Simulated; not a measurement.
# The valence band of LaAuSb as photoemission sees it, part 2 of 3

Wanted: projected DOS of LaAuSb, weighted into photoemission and X-ray emission spectra, at several levels of theory.

DFT, PBE, plane-wave PAW, default files, scalar-relativistic (the session's first sound run).

So far. Step 2 (The base run): At this lattice the functional leaves a pressure of 3.2 GPa, which widens the bands against the functional's own equilibrium. At the Fermi level the DOS is 0.18 states/eV a cell, a small value.

## (3) With spin–orbit coupling

This step: DFT, PBE, plane-wave PAW, default files, with spin-orbit coupling.

Spin–orbit coupling splits and shifts levels of heavy atoms, so the bands are solved again with spinors.

input.yaml reads:

```yaml
crystal:
  lattice:
    - [4.63839, 0.0, 0.0]
    - [-2.319195, 4.0169635727, 0.0]
    - [0.0, 0.0, 16.83143]
  atoms:
    - { symbol: Au, position: [0.6666666667, 0.3333333333, 0.34258] }
    - { symbol: Au, position: [0.3333333333, 0.6666666667, 0.84258] }
    - { symbol: Au, position: [0.6666666667, 0.3333333333, 0.15742] }
    - { symbol: Au, position: [0.3333333333, 0.6666666667, 0.65742] }
    - { symbol: La, position: [0.0, 0.0, 0.75] }
    - { symbol: La, position: [0.0, 0.0, 0.25] }
    - { symbol: La, position: [0.0, 0.0, 0.5] }
    - { symbol: La, position: [0.0, 0.0, 0.0] }
    - { symbol: Sb, position: [0.6666666667, 0.3333333333, 0.8872] }
    - { symbol: Sb, position: [0.3333333333, 0.6666666667, 0.3872] }
    - { symbol: Sb, position: [0.6666666667, 0.3333333333, 0.6128] }
    - { symbol: Sb, position: [0.3333333333, 0.6666666667, 0.1128] }
kpoints:
  mp_grid: { grid: [12, 12, 2] }
  band_path:
    path:
      - [[0.0, 0.0, 0.0], [0.5, 0.0, 0.0], [0.333333, 0.333333, 0.0], [0.0, 0.0, 0.0], [0.0, 0.0, 0.5], [0.5, 0.0, 0.5], [0.333333, 0.333333, 0.5], [0.0, 0.0, 0.5]]
      - [[0.5, 0.0, 0.5], [0.5, 0.0, 0.0]]
      - [[0.333333, 0.333333, 0.5], [0.333333, 0.333333, 0.0]]
    npoints: 10
scf:
  occupations: { method: fermi_dirac, width: 0.05 }
  n_extra_bands: 56
hamiltonian:
  xc: pbe
  pseudopotentials: { kind: paw_fr }
output:
  forces: true
  stress: true
  dos:
    projected: true
    de: 0.05
    e_range: [-30, 12]
    nscf_kmesh: { grid: [12, 12, 4] }
    method: { smearing: { sigma: 0.08, scheme: gaussian } }
  fatbands: true
magnetization:
  noncollinear: true
  spin_orbit: true
```

Started as:

```
$ dft run input.yaml --threads 4 --pin off --max-ram 8192MiB --backend cpu --events-out ev --progress --plain --runs-dir out
```

Numbers of over 12 decimals in the logs are rounded to 6 here.

What it wrote:

```text
La: projections on atomic orbitals take those of the free atom [Kr 4d10] 4f0 5s2 5p6 5d1 6s2, of charge +0.00 (hamiltonian.pseudopotentials.projection_atoms); the dataset's partial waves leave at most 8.5e-6 of an orbital's norm unspanned inside its sphere
scf.n_extra_bands = 56 over 180 filled bands (N_el = 180.0): the run solves 236 bands
Engine: dft, aarch64-unknown-linux-gnu
Pseudopotentials: kind: paw_fr
Pseudopotential: Au, paw_fr, valence charge 19, recommended cutoff 420 eV (normal), Au.paw#standard-fr
Pseudopotential: La, paw_fr, valence charge 11, recommended cutoff 420 eV (normal), La.paw#standard-fr
Pseudopotential: Sb, paw_fr, valence charge 15, recommended cutoff 420 eV (normal), Sb.paw#standard-fr
Functional definition: PBE
  parameter kappa = 0.804
  parameter beta = 0.066725
  exchange = pbe_x(kappa = kappa, mu = beta*pi^2/3)
  correlation = pbe_c(beta = beta)
non-collinear run that drives no moment, with spin-orbit: no starting moment large enough to seed its density (crystal.atoms[].spin), no starting occupations that ask for one, no magnetisation constraint and no magnetic field, so the semilocal B_xc is pinned to zero
Crystal: 12 atoms, lattice volume = 313.607 Å³
Basis set: ecut = 420 eV, 6147 PW (Γ), exchange–correlation on 64×64×240 points (8 copies of the dense FFT grid, shifted against one another)
Bands: 236, of which v1, the nominal top of the filled ones, is band 180 counted from 1 (179 counted from 0)
Symmetry: 24 space group operations + 24 with time reversal
Magnetic group: BNS 194.264 (UNI 1494), of the structure as read, at distance tolerance 6.8e-5 Å
k-points: 38 of 288
Projection manifold: j_resolved (fully-relativistic pseudo-atomic orbitals)
Non-local potential: Au, projectors of the file, l = 0: 3, l = 1: 4, l = 2: 4, l = 3: 2
Non-local potential: La, projectors of the file, l = 0: 3, l = 1: 4, l = 2: 4, l = 3: 6
Non-local potential: Sb, projectors of the file, l = 0: 2, l = 1: 4, l = 2: 4, l = 3: 4
PAW form: soft (Blöchl's): semilocal exchange-correlation on the pseudo side does not see the compensation charge
PAW one-centre angular grid: Au, 590 points (default); XC on 64 Gauss nodes
PAW one-centre angular grid: La, 590 points (default); XC on 64 Gauss nodes
PAW one-centre angular grid: Sb, 590 points (default); XC on 96 Gauss nodes
Initial density: superposition of atomic densities (chi_scale 0.1, normalization cell, long waves kept (reshape's long-wave potential 0.15 eV rms))
Initial wavefunctions: pseudopotential atomic-orbital guess
Functional: x = pbe(κ = 0.804, μ = 0.219515), c = pbe(β = 0.066725)
SCF iter   1: F=—  HF=-103816.770780 eV  |F-HF|=—  |Δ(HF+E_count)|=         —  Δρ=8.18e-1  dr2=4.80e3  dr2_m=0.00e0 (ungated)  ethr=3.10e-3  |M|=0.00e0 ∫|m|=0.00e0 μB  |m|>n=0.0e0 m-floor=0.0e0 τ_xc=0.0e0  β_m=0.30  ⟨swp⟩=6.2  Hψ=20308  notcnv=0
[...]
SCF iter   2: F=—  HF=-103792.086191 eV  |F-HF|=—  |Δ(HF+E_count)|=    2.47e1  Δρ=1.88e-1  dr2=1.30e2  dr2_m=0.00e0 (ungated)  ethr=3.10e-3  |M|=0.00e0 ∫|m|=0.00e0 μB  |m|>n=0.0e0 m-floor=0.0e0 τ_xc=0.0e0  β_m=0.27  ⟨swp⟩=12.1  Hψ=20955  notcnv=0  defer=686
SCF iter   3: F=—  HF=-103770.470637 eV  |F-HF|=—  |Δ(HF+E_count)|=    2.16e1  Δρ=1.47e-1  dr2=8.23e1  dr2_m=0.00e0 (ungated)  ethr=3.10e-3  |M|=0.00e0 ∫|m|=0.00e0 μB  |m|>n=0.0e0 m-floor=0.0e0 τ_xc=0.0e0  β_m=0.64  ⟨swp⟩=5.1  Hψ=9281  notcnv=0  defer=672
SCF iter   4: F=—  HF=-103730.616680 eV  |F-HF|=—  |Δ(HF+E_count)|=    3.99e1  Δρ=3.48e-2  dr2=5.78e0  dr2_m=0.00e0 (ungated)  ethr=3.10e-3  |M|=0.00e0 ∫|m|=0.00e0 μB  |m|>n=0.0e0 m-floor=0.0e0 τ_xc=0.0e0  β_m=0.75  ⟨swp⟩=6.4  Hψ=16437  notcnv=0  defer=604
SCF iter   5: F=—  HF=-103729.181739 eV  |F-HF|=—  |Δ(HF+E_count)|=    1.43e0  Δρ=2.12e-2  dr2=2.57e0  dr2_m=0.00e0 (ungated)  ethr=3.10e-3  |M|=0.00e0 ∫|m|=0.00e0 μB  |m|>n=0.0e0 m-floor=0.0e0 τ_xc=0.0e0  β_m=0.87  ⟨swp⟩=4.4  Hψ=8839  notcnv=0  defer=960
SCF iter   6: F=—  HF=-103728.461715 eV  |F-HF|=—  |Δ(HF+E_count)|=   7.20e-1  Δρ=1.02e-2  dr2=6.71e-1  dr2_m=0.00e0 (ungated)  ethr=1.43e-3  |M|=0.00e0 ∫|m|=0.00e0 μB  |m|>n=0.0e0 m-floor=0.0e0 τ_xc=0.0e0  β_m=0.94  ⟨swp⟩=5.8  Hψ=9538  notcnv=0  defer=1354
SCF iter   7: F=—  HF=-103728.278092 eV  |F-HF|=—  |Δ(HF+E_count)|=   1.84e-1  Δρ=3.22e-3  dr2=5.94e-2  dr2_m=0.00e0 (ungated)  ethr=3.73e-4  |M|=0.00e0 ∫|m|=0.00e0 μB  |m|>n=0.0e0 m-floor=0.0e0 τ_xc=0.0e0  β_m=0.97  ⟨swp⟩=7.3  Hψ=11138  notcnv=0  defer=1292
SCF iter   8: F=—  HF=-103728.261310 eV  |F-HF|=—  |Δ(HF+E_count)|=   1.68e-2  Δρ=6.13e-4  dr2=2.85e-3  dr2_m=0.00e0 (ungated)  ethr=3.30e-5  |M|=0.00e0 ∫|m|=0.00e0 μB  |m|>n=0.0e0 m-floor=0.0e0 τ_xc=0.0e0  β_m=0.97  ⟨swp⟩=7.4  Hψ=9267  notcnv=0  defer=1186
SCF iter   9: F=—  HF=-103728.260724 eV  |F-HF|=—  |Δ(HF+E_count)|=   5.86e-4  Δρ=1.92e-4  dr2=2.26e-4  dr2_m=0.00e0 (ungated)  ethr=1.58e-6  |M|=0.00e0 ∫|m|=0.00e0 μB  |m|>n=0.0e0 m-floor=0.0e0 τ_xc=0.0e0  β_m=0.89  ⟨swp⟩=6.4  Hψ=10123  notcnv=0  defer=804
SCF iter  10: F=—  HF=-103728.260699 eV  |F-HF|=—  |Δ(HF+E_count)|=   2.47e-5  Δρ=7.60e-5  dr2=3.41e-5  dr2_m=0.00e0 (ungated)  ethr=1.26e-7  |M|=0.00e0 ∫|m|=0.00e0 μB  |m|>n=0.0e0 m-floor=0.0e0 τ_xc=0.0e0  β_m=0.94  ⟨swp⟩=2.6  Hψ=7905  notcnv=0  defer=752
SCF iter  11: F=—  HF=-103728.260921 eV  |F-HF|=—  |Δ(HF+E_count)|=   2.22e-4  Δρ=4.74e-5  dr2=1.91e-5  dr2_m=0.00e0 (ungated)  ethr=1.89e-8  |M|=0.00e0 ∫|m|=0.00e0 μB  |m|>n=0.0e0 m-floor=0.0e0 τ_xc=0.0e0  β_m=0.90  ⟨swp⟩=2.1  Hψ=7526  notcnv=0  defer=748
SCF iter  12: F=—  HF=-103728.260919 eV  |F-HF|=—  |Δ(HF+E_count)|=   2.45e-6  Δρ=2.47e-5  dr2=5.20e-6  dr2_m=0.00e0 (ungated)  ethr=1.06e-8  |M|=0.00e0 ∫|m|=0.00e0 μB  |m|>n=0.0e0 m-floor=0.0e0 τ_xc=0.0e0  β_m=0.81  ⟨swp⟩=1.9  Hψ=4233  notcnv=0  defer=748
SCF iter  13: F=—  HF=-103728.260918 eV  |F-HF|=—  |Δ(HF+E_count)|=   7.74e-7  Δρ=7.28e-6  dr2=4.15e-7  dr2_m=0.00e0 (ungated)  ethr=2.89e-9  |M|=0.00e0 ∫|m|=0.00e0 μB  |m|>n=0.0e0 m-floor=0.0e0 τ_xc=0.0e0  β_m=0.80  ⟨swp⟩=2.3  Hψ=6365  notcnv=0  defer=748
SCF iter  14: F=-103728.260918 eV  HF=-103728.260918 eV  |F-HF|=2.40e-8  |Δ(HF+E_count)|=   8.22e-8  Δρ=1.85e-6  dr2=2.67e-8  dr2_m=0.00e0 (ungated)  ethr=5.56e-11  |M|=0.00e0 ∫|m|=0.00e0 μB  |m|>n=0.0e0 m-floor=0.0e0 τ_xc=0.0e0  ⟨swp⟩=15.3  Hψ=26874  notcnv=0
SCF 1 converged in 14 iterations: F = -103728.260918 eV  dr2 = 2.67e-8
[...]
NSCF: frozen V_eff on 93 k-points
```

It took 30 min on 4 threads of Arm Neoverse N1, shared host; peak memory 6 GiB.

The run was cut off at the time limit after its SCF cycle had converged; no result of it is taken.

## (4) With a Hubbard U

This step: DFT, PBE+U, plane-wave PAW, default files, scalar-relativistic.

Semilocal functionals spread d and f electrons too much; a Hubbard U localises them.

Changes to input.yaml since step 3:

```diff
@@ -28,6 +28,7 @@
   occupations: { method: fermi_dirac, width: 0.05 }
-  n_extra_bands: 56
+  n_extra_bands: 28
 hamiltonian:
   xc: pbe
-  pseudopotentials: { kind: paw_fr }
+  pseudopotentials: { kind: paw }
+  hubbard: [{ species: La, l: f, u_eff: 6 }]
 output:
@@ -40,6 +41,2 @@
     nscf_kmesh: { grid: [12, 12, 4] }
-    method: { smearing: { sigma: 0.08, scheme: gaussian } }
   fatbands: true
-magnetization:
-  noncollinear: true
-  spin_orbit: true
```

What it wrote:

```text
Au: projections on atomic orbitals take those of the free atom [Kr 4d10 4f14] 5s2 5p6 5d10 6s1, of charge +0.00 (hamiltonian.pseudopotentials.projection_atoms); the dataset's partial waves leave at most 9.9e-5 of an orbital's norm unspanned inside its sphere
[...]
Sb: projections on atomic orbitals take those of the free atom [Kr] 4d10 5s2 5p3, of charge +0.00 (hamiltonian.pseudopotentials.projection_atoms); the dataset's partial waves leave at most 3.6e-6 of an orbital's norm unspanned inside its sphere
[...]
Crystal: 12 atoms, lattice volume = 313.607 Å³
Basis set: ecut = 420 eV, 6147 PW (Γ), exchange–correlation on 64×64×240 points (8 copies of the dense FFT grid, shifted against one another)
Bands: 118, of which v1, the nominal top of the filled ones, is band 90 counted from 1 (89 counted from 0)
Symmetry: 24 space group operations
[...]
k-points: 38 of 288
[...]
SCF iter   1: F=—  HF=-103589.264751 eV  |F-HF|=—  |Δ(HF+E_count)|=         —  Δρ=2.43e-1  dr2=4.68e2  ethr=3.10e-3  ⟨swp⟩=7.4  Hψ=17443  notcnv=0  defer=4
[...]
SCF iter  11: F=-103545.890216 eV  HF=-103545.890216 eV  |F-HF|=5.11e-9  |Δ(HF+E_count)|=   6.17e-9  Δρ=1.52e-6  dr2=1.71e-8  ethr=5.56e-11  ⟨swp⟩=17.4  Hψ=30185  notcnv=0
SCF 1 converged in 11 iterations: F = -103545.890216 eV  dr2 = 1.71e-8
[...]
NSCF: frozen V_eff on 93 k-points
[...]
SCF converged after 11 iterations
Free energy (F): -103545.890216 eV
[...]
Internal energy: -103545.884043 eV  (E = F + TS)
E sigma→0 (E₀):  -103545.887130 eV
Entropy (-TS):   -0.006173 eV (-0.514 meV/atom)
Fermi energy:    14.061509 eV
[...]
--- Forces (eV/Å), atoms counted from 1 ---
  atom   1  Au    -0.00000000    -0.00000000     0.03878741
  atom   2  Au    -0.00000000     0.00000000     0.03878741
  atom   3  Au    -0.00000000    -0.00000000    -0.03878741
  atom   4  Au     0.00000000     0.00000000    -0.03878741
  atom   5  La     0.00000000     0.00000000     0.00000000
  atom   6  La     0.00000000    -0.00000000     0.00000000
  atom   7  La     0.00000000     0.00000000     0.00000000
  atom   8  La    -0.00000000    -0.00000000     0.00000000
  atom   9  Sb     0.00000000     0.00000000     0.11528042
  atom  10  Sb    -0.00000000    -0.00000000     0.11528042
  atom  11  Sb    -0.00000000     0.00000000    -0.11528042
  atom  12  Sb     0.00000000    -0.00000000    -0.11528042
  max |Σ_I F_I| component: 5.55e-17 eV/Å
--- Stress (GPa, compression-positive) ---
        4.641328      -0.000000       0.000000
       -0.000000       4.641328       0.000000
        0.000000       0.000000       3.404865
  P = ⅓ Tr σ = 4.2292 GPa (42.292 kbar)
--- Band table (eV; the first three rows and the last of 38) ---
  k-point 0: bands = [... 86 lower, 13.3781, 13.8868, 13.9049, 14.1782, 14.1782, 14.4608, 14.4608, 14.5801, ... 24 higher]
  k-point 1: bands = [... 86 lower, 13.6385, 13.6385, 13.6385, 13.6385, 14.3091, 14.3091, 14.7586, 14.7586, ... 24 higher]
  k-point 2: bands = [... 86 lower, 13.4131, 13.4545, 13.6972, 13.9806, 14.3168, 14.5376, 14.6084, 14.6548, ... 24 higher]
  k-point 37: bands = [... 86 lower, 12.0429, 12.0429, 13.0634, 13.0634, 15.0224, 15.0224, 15.3988, 15.3988, ... 24 higher]
Occupation matrices written to <dir>
```

The job ended after 5.4 min (4 threads; peak memory 3.9 GiB).

Numbers from this step:

| Item | Value |
| --- | --- |
| free energy | -103545.8902 eV |
| energy at zero smearing | -103545.8871 eV |
| smearing term TS | 0.006173 eV |
| Fermi energy | 14.06 eV |
| pressure | 4.229 GPa |
| share of occupied states in no projected shell | 0.0057 of the occupied states in the window |
| DOS at the Fermi level | 0.3127 states/eV/cell |

The electronic bands at the labelled points (eV, zero at the Fermi level; # counts the bands kept):

| point | #35 | #36 | #37 | #38 | #39 | #40 | #41 | #42 |
| --- | --- | --- | --- | --- | --- | --- | --- | --- |
| Γ | -0.69 | -0.18 | -0.16 | 0.11 | 0.11 | 0.39 | 0.39 | 0.51 |
| M | -1.61 | -1.54 | -1.37 | -0.41 | 0.02 | 0.62 | 0.92 | 1.58 |
| K | -1.96 | -1.89 | -1.02 | -1.02 | 1.00 | 1.00 | 1.17 | 1.60 |
| Γ | -0.69 | -0.18 | -0.16 | 0.11 | 0.11 | 0.39 | 0.39 | 0.51 |
| A | -0.43 | -0.43 | -0.43 | -0.43 | 0.24 | 0.24 | 0.69 | 0.69 |
| L | -1.79 | -1.79 | -0.90 | -0.90 | 0.25 | 0.25 | 1.46 | 1.46 |
| H | -2.02 | -2.02 | -1.00 | -1.00 | 0.95 | 0.95 | 1.33 | 1.33 |
| A | -0.43 | -0.43 | -0.43 | -0.43 | 0.24 | 0.24 | 0.69 | 0.69 |
| jump to L | -1.79 | -1.79 | -0.90 | -0.90 | 0.25 | 0.25 | 1.46 | 1.46 |
| M | -1.61 | -1.54 | -1.37 | -0.41 | 0.02 | 0.62 | 0.92 | 1.58 |
| jump to H | -2.02 | -2.02 | -1.00 | -1.00 | 0.95 | 0.95 | 1.33 | 1.33 |
| K | -1.96 | -1.89 | -1.02 | -1.02 | 1.00 | 1.00 | 1.17 | 1.60 |

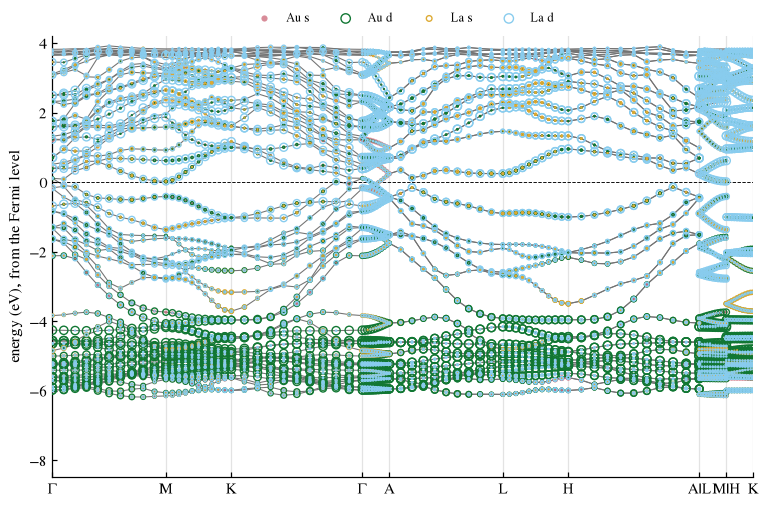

Electronic bands along the path; dots are coloured as in the legend, and their area grows with the weight.

Maxima picked by a test of local sharpness, so broad peaks and shoulders can be missing; peaks within 0.45 eV of a curve's cut are left out. Valence peaks, by row:

| photon energy (eV) | binding energy (eV) | height (% of the maximum within 13 eV) | main shell | its share (%) |
| --- | --- | --- | --- | --- |
| 21.2 | 9.9 | 6.93 | La 5d | 55.35 |
| 21.2 | 5.2 | 100 | Au 5d | 92.56 |
| 21.2 | 1.95 | 29.61 | La 5d | 46.12 |
| 21.2 | 0.8 | 18.68 | La 5d | 74.44 |
| 40.8 | 17.1 | 11.12 | La 5p | 95.63 |
| 40.8 | 5.2 | 100 | Au 5d | 98.96 |
| 40.8 | 2 | 10.67 | Au 5d | 72.65 |
| 900 | 29.05 | 294 | Sb 4d | 99.95 |
| 900 | 17.1 | 44.98 | La 5p | 96.83 |
| 900 | 9.95 | 12.35 | Sb 5s | 59.23 |
| 900 | 5.2 | 100 | Au 5d | 95.45 |
| 900 | 2 | 19.25 | Au 5d | 38.85 |
| 900 | 0.85 | 9.602 | La 5d | 48.17 |
| 1487 | 29.05 | 192.4 | Sb 4d | 99.94 |
| 1487 | 17.1 | 42.31 | La 5p | 97.2 |
| 1487 | 9.95 | 11.34 | Sb 5s | 59.7 |
| 1487 | 5.2 | 100 | Au 5d | 96.33 |
| 1487 | 2 | 17.2 | Au 5d | 43.89 |
| 1487 | 0.85 | 7.997 | La 5d | 41.93 |
| 8048 | 29.05 | 57.97 | Sb 4d | 99.73 |
| 8048 | 17.1 | 67.15 | La 5p | 98.16 |
| 8048 | 9.95 | 21.06 | Sb 5s | 77.72 |
| 8048 | 5.2 | 100 | Au 5d | 95.59 |
| 8048 | 2 | 17.76 | Sb 5p | 43.11 |

Spectra as before, but with a recipe of its own (widths, and in some runs the light), which changes peak heights and what is resolved: Gaussian 0.45 eV, Lorentzian 0.1 eV plus 0.03 times the binding energy, unpolarised light, analyser at 54.7°, Fermi edge at 300 K; some photon energies differ too.

Side by side:

| quantity | this run | base run | difference |
| --- | --- | --- | --- |
| DOS at the Fermi level (states/eV/cell) | 0.3127 | 0.1846 | 0.128 |

## (5) With LDA

This step: DFT, LDA, plane-wave PAW, default files, scalar-relativistic.

The run is repeated with LDA on the same cell, to see how much the levels hang on the functional.

Changes to input.yaml since step 4:

```diff
@@ -30,5 +30,4 @@
 hamiltonian:
-  xc: pbe
+  xc: lda
   pseudopotentials: { kind: paw }
-  hubbard: [{ species: La, l: f, u_eff: 6 }]
 output:
```

What it wrote:

```text
[...]
Crystal: 12 atoms, lattice volume = 313.607 Å³
Basis set: ecut = 420 eV, 6147 PW (Γ)
Bands: 118, of which v1, the nominal top of the filled ones, is band 90 counted from 1 (89 counted from 0)
Symmetry: 24 space group operations
[...]
k-points: 38 of 288
[...]
SCF iter   1: F=—  HF=-101119.669940 eV  |F-HF|=—  |Δ(HF+E_count)|=         —  Δρ=5.69e-3  dr2=4.87e-2  ethr=1.77e-3  ⟨swp⟩=6.7  Hψ=16835  notcnv=0
[...]
SCF iter   7: F=-101119.657292 eV  HF=-101119.657293 eV  |F-HF|=3.02e-8  |Δ(HF+E_count)|=   1.72e-7  Δρ=4.56e-6  dr2=7.71e-8  ethr=5.56e-11  ⟨swp⟩=10.2  Hψ=23700  notcnv=0
SCF 1 converged in 7 iterations: F = -101119.657292 eV  dr2 = 7.71e-8
[...]
SCF converged after 7 iterations
Free energy (F): -101119.657292 eV
[...]
Internal energy: -101119.651618 eV  (E = F + TS)
E sigma→0 (E₀):  -101119.654455 eV
Entropy (-TS):   -0.005674 eV (-0.473 meV/atom)
Fermi energy:    13.596237 eV
[...]
--- Forces (eV/Å), atoms counted from 1 ---
  atom   1  Au     0.00000000    -0.00000000    -0.22169072
  atom   2  Au     0.00000000     0.00000000    -0.22169072
  atom   3  Au     0.00000000    -0.00000000     0.22169072
  atom   4  Au     0.00000000     0.00000000     0.22169072
  atom   5  La     0.00000000     0.00000000     0.00000000
  atom   6  La    -0.00000000    -0.00000000     0.00000000
  atom   7  La    -0.00000000    -0.00000000    -0.00000000
  atom   8  La     0.00000000     0.00000000     0.00000000
  atom   9  Sb     0.00000000     0.00000000     0.10309290
  atom  10  Sb    -0.00000000    -0.00000000     0.10309290
  atom  11  Sb    -0.00000000     0.00000000    -0.10309290
  atom  12  Sb    -0.00000000    -0.00000000    -0.10309290
  max |Σ_I F_I| component: 2.78e-17 eV/Å
--- Stress (GPa, compression-positive) ---
       -2.861722       0.000000       0.000000
        0.000000      -2.861722       0.000000
        0.000000       0.000000      -2.685522
  P = ⅓ Tr σ = -2.8030 GPa (-28.030 kbar)
--- Band table (eV; the first three rows and the last of 38) ---
  k-point 0: bands = [... 86 lower, 13.0310, 13.3495, 13.3535, 13.4075, 13.4075, 14.1152, 14.1617, 14.1617, ... 24 higher]
  k-point 1: bands = [... 86 lower, 13.1065, 13.1065, 13.1702, 13.1702, 13.6793, 13.6793, 14.3473, 14.3473, ... 24 higher]
  k-point 2: bands = [... 86 lower, 12.8724, 13.1187, 13.1772, 13.4876, 13.7546, 13.9540, 14.1146, 14.3145, ... 24 higher]
  k-point 37: bands = [... 86 lower, 11.7078, 11.7078, 12.7232, 12.7232, 14.6114, 14.6114, 14.6171, 14.6171, ... 24 higher]
```

Wall time 4.4 min (4 threads); peak memory 2.1 GiB; 16 min of CPU time.

Numbers from this step:

```yaml
free_energy: -101119.6573 eV
energy_at_zero_smearing: -101119.6545 eV
smearing_term_ts: 0.005674 eV
fermi_energy: 13.60 eV
pressure: -2.803 GPa
dos_at_the_fermi_level: 0.1772 states/eV/cell
```

Electronic bands along the path, in eV, zero at the Fermi level; # counts the bands kept:

| point | #35 | #36 | #37 | #38 | #39 | #40 | #41 | #42 |
| --- | --- | --- | --- | --- | --- | --- | --- | --- |
| Γ | -0.57 | -0.25 | -0.25 | -0.19 | -0.19 | 0.52 | 0.56 | 0.56 |
| M | -1.52 | -1.51 | -1.24 | -0.32 | 0.17 | 0.75 | 0.80 | 0.96 |
| K | -1.83 | -1.75 | -0.89 | -0.89 | 0.95 | 1.05 | 1.05 | 1.08 |
| Γ | -0.57 | -0.25 | -0.25 | -0.19 | -0.19 | 0.52 | 0.56 | 0.56 |
| A | -0.49 | -0.49 | -0.43 | -0.43 | 0.08 | 0.08 | 0.75 | 0.75 |
| L | -1.73 | -1.73 | -0.80 | -0.80 | 0.38 | 0.38 | 1.11 | 1.11 |
| H | -1.89 | -1.89 | -0.88 | -0.88 | 1.01 | 1.01 | 1.02 | 1.02 |
| A | -0.49 | -0.49 | -0.43 | -0.43 | 0.08 | 0.08 | 0.75 | 0.75 |
| jump to L | -1.73 | -1.73 | -0.80 | -0.80 | 0.38 | 0.38 | 1.11 | 1.11 |
| M | -1.52 | -1.51 | -1.24 | -0.32 | 0.17 | 0.75 | 0.80 | 0.96 |
| jump to H | -1.89 | -1.89 | -0.88 | -0.88 | 1.01 | 1.01 | 1.02 | 1.02 |
| K | -1.83 | -1.75 | -0.89 | -0.89 | 0.95 | 1.05 | 1.05 | 1.08 |

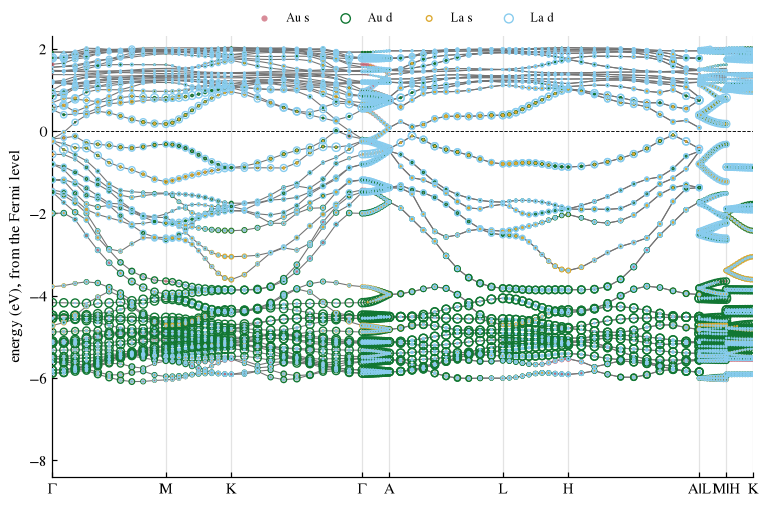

Electronic bands along the path; dots are coloured as in the legend, and their area grows with the weight.

The two runs compared:

| quantity | this run | base run | difference |
| --- | --- | --- | --- |
| DOS at the Fermi level (states/eV/cell) | 0.1772 | 0.1846 | -0.00740 |

Of the bands kept, 2 cross the Fermi level on this path.

(Part 2 of 3 ends here.)

[Logs are printed without paths, hosts, clocks, repeated set-up lines and the standing remarks that a program may print on its own settings, such as how far it seeks lower states.]

[Hosts, paths, dates, database ids (printed as entryN), source tags and the programs' standing remarks are cut or masked in the printed files.]

[Maps of the electrostatic potential energy from the program leave out the sawtooth potential of an applied field or a dipole correction, so their vacuum need not be flat; work functions include it.]

[Peak lists hold at most the 14 tallest peaks of each spectrum; further lines can be left out.]
